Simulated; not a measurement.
# Mn2As: single-point calculation

System: Mn2As (P4/nmm, 6 atoms in the cell).
Method: DFT PBEsol, scalar-relativistic, plane waves, PAW, no spin polarisation.

The structure derives from an entry of the Crystallography Open Database. It belongs to a series of runs on one base structure; here: volume nm: 1.04 V/V0. Figures and captions count atoms from 1; the log counts them from 0 in places.

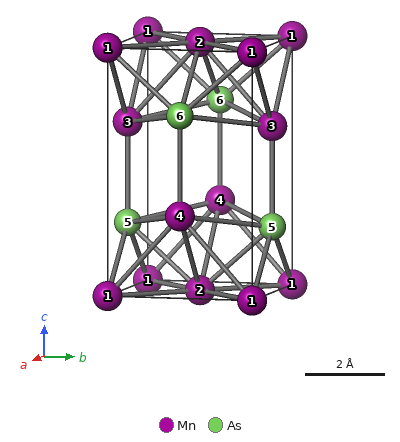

The input geometry (ball-and-stick view of the cell of the calculation, seen slightly off an axis; atoms are numbered from 1 in the order of the input). Near neighbours in the crystal (not all of them lie inside the picture): Mn has 4 As at 2.55 Å and 8 Mn at 2.70 to 2.84 Å; Mn has 5 As at 2.58 to 2.73 Å and 4 Mn at 2.84 Å; As has 9 Mn at 2.55 to 2.73 Å.

**Input file**
```yaml
crystal:
  lattice:
    - [3.818597793, 0.0, 0.0]
    - [0.0, 3.818597793, 0.0]
    - [0.0, 0.0, 6.3606147372]
  atoms:
    - { symbol: Mn, position: [0.0, 0.0, 0.0] }
    - { symbol: Mn, position: [0.5, 0.5, 0.0] }
    - { symbol: Mn, position: [0.5, 0.0, 0.67] }
    - { symbol: Mn, position: [0.0, 0.5, 0.33] }
    - { symbol: As, position: [0.5, 0.0, 0.265] }
    - { symbol: As, position: [0.0, 0.5, 0.735] }
basis:
  ecutwfc: 420
kpoints:
  mp_grid: { grid: [10, 10, 6] }
hamiltonian:
  xc: pbesol
scf:
  occupations: { method: gaussian, width: 0.1 }
  lower_state_search: "off"
output:
  forces: true
  stress: true
  eigenvalues: true
  write_density: true
  write_potential: true
  elf: true
  volumetric_format: npy
```

Run on 1 thread of Arm Neoverse V2, 24 GiB of memory available, shared host.

Launched with:
```bash
dft run input.yaml --threads 1 --pin off --max-ram 2560MiB --backend cpu --events-out ev --progress --plain --runs-dir out
```

**Log**
```
Engine: dft, aarch64-unknown-linux-gnu
Pseudopotentials: kind: paw
Pseudopotential: Mn, paw, valence charge 15, recommended cutoff 420 eV (normal), Mn.paw
Pseudopotential: As, paw, valence charge 15, recommended cutoff 420 eV (normal), As.paw
Functional definition: PBEsol
  exchange = pbesol_x
  correlation = pbesol_c
Crystal: 6 atoms, lattice volume = 92.749 Å³
Basis set: ecut = 420 eV, 1813 PW (Γ), exchange–correlation on 54×54×90 points (8 copies of the dense FFT grid, shifted against one another)
Bands: 54, of which v1, the nominal top of the filled ones, is band 45 counted from 1 (44 counted from 0)
Symmetry: 16 space group operations
Space group: P4/nmm (ITA 129), of the structure as read, at distance tolerance 4.5e-5 Å
k-points: 84 of 600
Non-local potential: Mn, projectors of the file, l = 0: 3, l = 1: 2, l = 2: 3, l = 3: 1
Non-local potential: As, projectors of the file, l = 0: 2, l = 1: 2, l = 2: 3, l = 3: 1
PAW form: soft (Blöchl's): semilocal exchange-correlation on the pseudo side does not see the compensation charge
PAW frozen core: Mn, regenerated for the run's functional, and the local potential with it (the file was generated under x = pbe(κ = 0.804, μ = 0.2195149727645171), c = pbe(β = 0.06672455060314922))
PAW frozen core: As, regenerated for the run's functional, and the local potential with it (the file was generated under x = pbe(κ = 0.804, μ = 0.2195149727645171), c = pbe(β = 0.06672455060314922))
PAW one-centre angular grid: Mn, 590 points (default); XC on 64 Gauss nodes
PAW one-centre angular grid: As, 590 points (default); XC on 64 Gauss nodes
Initial density: superposition of atomic densities (neutral atoms: chi_scale 0, normalization atom), corrected by the library's trained network
Initial wavefunctions: pseudopotential atomic-orbital guess
Functional: x = pbesol(κ = 0.804, μ = 0.12345679012345678), c = pbesol(β = 0.046)
SCF iter   1: F=—  HF=-25098.803152 eV  |F-HF|=—  |Δ(HF+E_count)|=         —  Δρ=1.76e-2  dr2=3.06e-1  ethr=1.77e-3  ⟨swp⟩=5.5  Hψ=14163  notcnv=0
preconditioner: auto → Kerker (q_TF=auto, 2.715 Å⁻¹)  [metal: Δε(μ)=0.008 eV  Ē_g=4.149 eV  σ=0.100 eV  W_gap=0.04  n_scr=36 (ndim 8)  ℏωp=23.8 eV  f_vac=0.000  D(μ)=10.81/eV (n_scr^D=148)]
SCF iter   2: F=—  HF=-25098.780009 eV  |F-HF|=—  |Δ(HF+E_count)|=   2.31e-2  Δρ=6.90e-3  dr2=6.86e-2  ethr=3.39e-4  ⟨swp⟩=2.0  Hψ=5835  notcnv=0  defer=108
SCF iter   3: F=—  HF=-25098.777938 eV  |F-HF|=—  |Δ(HF+E_count)|=   2.07e-3  Δρ=2.12e-3  dr2=7.60e-3  ethr=7.63e-5  ⟨swp⟩=1.0  Hψ=4428  notcnv=0  defer=108
SCF iter   4: F=—  HF=-25098.777828 eV  |F-HF|=—  |Δ(HF+E_count)|=   1.11e-4  Δρ=4.05e-4  dr2=1.45e-4  ethr=8.45e-6  ⟨swp⟩=1.0  Hψ=4430  notcnv=0  defer=108
SCF iter   5: F=—  HF=-25098.777829 eV  |F-HF|=—  |Δ(HF+E_count)|=   1.70e-6  Δρ=1.21e-4  dr2=1.97e-5  ethr=1.61e-7  ⟨swp⟩=2.1  Hψ=7534  notcnv=0  defer=108
SCF iter   6: F=—  HF=-25098.777836 eV  |F-HF|=—  |Δ(HF+E_count)|=   6.26e-6  Δρ=4.23e-5  dr2=1.91e-6  ethr=2.19e-8  ⟨swp⟩=2.0  Hψ=6773  notcnv=0  defer=108
SCF iter   7: F=—  HF=-25098.777836 eV  |F-HF|=—  |Δ(HF+E_count)|=   1.48e-7  Δρ=1.39e-5  dr2=3.33e-7  ethr=2.12e-9  ⟨swp⟩=2.0  Hψ=6703  notcnv=0  defer=108
SCF iter   8: F=-25098.777836 eV  HF=-25098.777836 eV  |F-HF|=5.76e-8  |Δ(HF+E_count)|=   3.69e-8  Δρ=1.26e-5  dr2=6.78e-8  ethr=1.11e-10  ⟨swp⟩=11.0  Hψ=29318  notcnv=0
SCF 1 converged in 8 iterations: F = -25098.777836 eV  dr2 = 6.78e-8
  greatest PAW one-centre occupation: 1.000 electrons in one spin orbital (limit 2), on the Mn atom at site 1 (counted from 0), in its partial waves of l = 0
SCF converged after 8 iterations
Free energy (F): -25098.777836 eV
Harris-Foulkes:  -25098.777836 eV  (|F-HF|=5.76e-8)
Internal energy: -25098.723003 eV  (E = F + TS)
E sigma→0 (E₀):  -25098.750419 eV
Entropy (-TS):   -0.054832 eV (-9.139 meV/atom)
Fermi energy:    14.057572 eV
--- Per-component energies (eV) ---
  E_band       = -1345.732771
  E_kinetic    = 1423.805083
  E_local      = -10907.715331  (includes V_loc(G=0)·N_el)
  E_nonlocal   = -360.755292
  E_hartree    = 4986.600359
  E_xc         = -603.742288
  E_vxc        = -732.428167  (∫ρ·V_xc dr)
  E_paw        = -8673.360899  (= ΣΔE_a)
  E_vpaw       = -741.835763  (= ΣTr[D̂ρ^β])
  E_aug_tail   = -0.000022  (compensation charges beyond the density's cutoff)
  E_ewald      = -10966.166072
  E_core_change = 2.611459  (= ΣΔE_core)
  E_smearing   = -0.054832  (= −TS)
  E_closure    = 0.000000  (closes the sum)
  Σ components = -25098.777836   (vs F -25098.777836, Δ=0.00e0)
--- Forces (eV/Å), atoms counted from 1 ---
  atom   1  Mn     0.00000000     0.00000000     0.00000000
  atom   2  Mn     0.00000000     0.00000000     0.00000000
  atom   3  Mn     0.00000000     0.00000000     0.80687738
  atom   4  Mn     0.00000000     0.00000000    -0.80687738
  atom   5  As     0.00000000     0.00000000    -0.03063221
  atom   6  As     0.00000000     0.00000000     0.03063221
  max |Σ_I F_I| component: 0.00e0 eV/Å
--- Stress (GPa, compression-positive) ---
      -30.574847       0.000000       0.000000
        0.000000     -30.574847       0.000000
        0.000000       0.000000     -37.843134
  P = ⅓ Tr σ = -32.9976 GPa (-329.976 kbar)
--- Band table (eV; the first three rows and the last of 84) ---
  k-point 0: bands = ["-64.7768", "-64.7394", "-64.6592", "-64.6589", "-33.7240", "-33.7103", "-33.7103", "-33.6665", "-33.5873", "-33.5604", "-33.5582", "-33.5582", "-33.5363", "-33.5363", "-33.5245", "-33.5245", "-21.8627", "-21.8614", "-21.8608", "-21.8604", "-21.8415", "-21.8415", "-21.8412", "-21.8412", "-21.8343", "-21.8341", "1.3644", "2.6202", "8.0389", "10.3870", "10.6593", "10.6593", "11.8358", "11.8379", "11.8774", "11.8774", "12.0543", "12.3328", "13.0223", "13.0223", "13.0838", "13.4907", "13.6717", "13.8940", "14.3440", "14.3440", "14.3985", "14.3985", "14.4962", "14.7231", "15.4275", "15.5135", "15.8695", "16.2372"]
  k-point 1: bands = ["-64.7768", "-64.7394", "-64.6595", "-64.6586", "-33.7241", "-33.7103", "-33.7103", "-33.6665", "-33.5859", "-33.5617", "-33.5587", "-33.5587", "-33.5352", "-33.5352", "-33.5250", "-33.5250", "-21.8626", "-21.8614", "-21.8608", "-21.8604", "-21.8416", "-21.8416", "-21.8410", "-21.8410", "-21.8343", "-21.8341", "1.4337", "2.5158", "8.1532", "10.1574", "10.6670", "10.6670", "11.8411", "11.8805", "11.8805", "11.9004", "12.0374", "12.5759", "12.9653", "13.0169", "13.0169", "13.4343", "13.7230", "13.8417", "14.0326", "14.0326", "14.5441", "14.7230", "14.7460", "14.7460", "15.4275", "15.5010", "16.1714", "16.1976"]
  k-point 2: bands = ["-64.7768", "-64.7394", "-64.6599", "-64.6583", "-33.7243", "-33.7102", "-33.7102", "-33.6665", "-33.5824", "-33.5649", "-33.5596", "-33.5596", "-33.5328", "-33.5328", "-33.5265", "-33.5265", "-21.8625", "-21.8615", "-21.8607", "-21.8605", "-21.8418", "-21.8418", "-21.8408", "-21.8408", "-21.8343", "-21.8340", "1.6311", "2.2507", "8.4752", "9.6125", "10.6832", "10.6832", "11.8519", "11.8808", "11.8808", "12.0783", "12.2784", "12.6891", "12.8255", "13.0481", "13.0481", "13.3580", "13.7220", "13.7220", "13.7298", "13.7889", "14.6265", "14.7226", "15.1655", "15.1655", "15.4275", "15.4349", "16.0353", "16.0353"]
  k-point 83: bands = ["-64.7575", "-64.7575", "-64.6592", "-64.6592", "-33.7378", "-33.7378", "-33.6959", "-33.6959", "-33.5728", "-33.5728", "-33.5369", "-33.5369", "-33.5328", "-33.5328", "-33.5324", "-33.5324", "-21.8615", "-21.8615", "-21.8586", "-21.8586", "-21.8420", "-21.8420", "-21.8418", "-21.8418", "-21.8327", "-21.8327", "3.0908", "3.0908", "8.8812", "8.8812", "9.7659", "9.7659", "10.3857", "10.3857", "11.8259", "11.8259", "12.4525", "12.4525", "12.6861", "12.6861", "13.7355", "13.7355", "13.7532", "13.7532", "13.8319", "13.8319", "14.4731", "14.4731", "14.4923", "14.4923", "14.6208", "14.6208", "15.5181", "15.5181"]
```

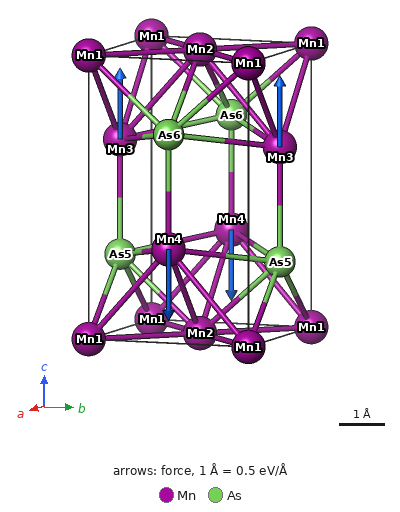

Forces on the atoms as blue arrows (ball-and-stick view of the cell of the calculation, seen slightly off an axis; atoms are numbered from 1 in the order of the input); the smallest are left out. The largest act on Mn3, Mn4 (0.81 eV/Å). The geometry is not a stationary point of this energy.

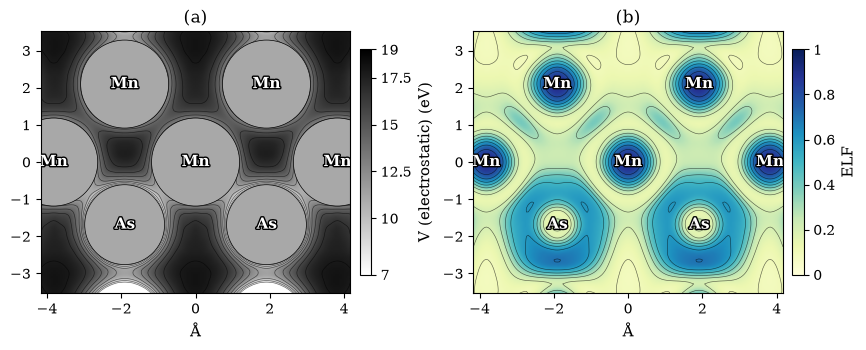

(a) electrostatic potential (local pseudopotential plus Hartree) felt by an electron; (b) ELF on the (100) plane of the conventional cell. Grey discs, where drawn, cover atomic cores. Atoms in the plane: Mn and As. Mn–As (2.55 Å): the ELF is about 0.40 at the midpoint (a polar contact without a shared pair, in a metal). Mn–Mn (2.84 Å): the ELF is about 0.40 at the midpoint; no localised pair between them. The strong features right at Mn lie inside the PAW spheres (semicore, d or f shells) and say nothing about bonding. Outside the cores the potential energy rises away from the atoms and is highest about 2.1 Å from the nearest atoms; outside the discs it spans about 11 eV, and its zero is arbitrary. The fields are those of the smooth PAW valence density.

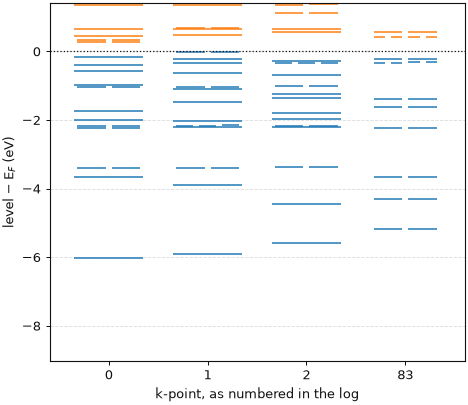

Kohn–Sham levels near the Fermi level (dotted) at the few k-points that the log prints; levels within 0.02 eV of each other stand side by side. The system is metallic on the full mesh.

**Key numbers**

| quantity | value |
| --- | --- |
| outcome | converged |
| space group (tolerance 0.01 Å) | P4/nmm (129) |
| electrons treated | 90 |
| free energy | −25098.7778 eV |
| Fermi energy | 14.058 eV |
| gap on the k-point mesh | none (metallic) |
| pressure | −33.00 GPa |
| largest force (length of the vector) | 0.807 eV/Å |
| wall time | 27 s |
| peak memory | 0.55 GiB |

**Notes**

The run has no spin polarisation, so a magnetic state may lie lower. The cell is under a tension of 33 GPa at this level, so it is not at its equilibrium volume.
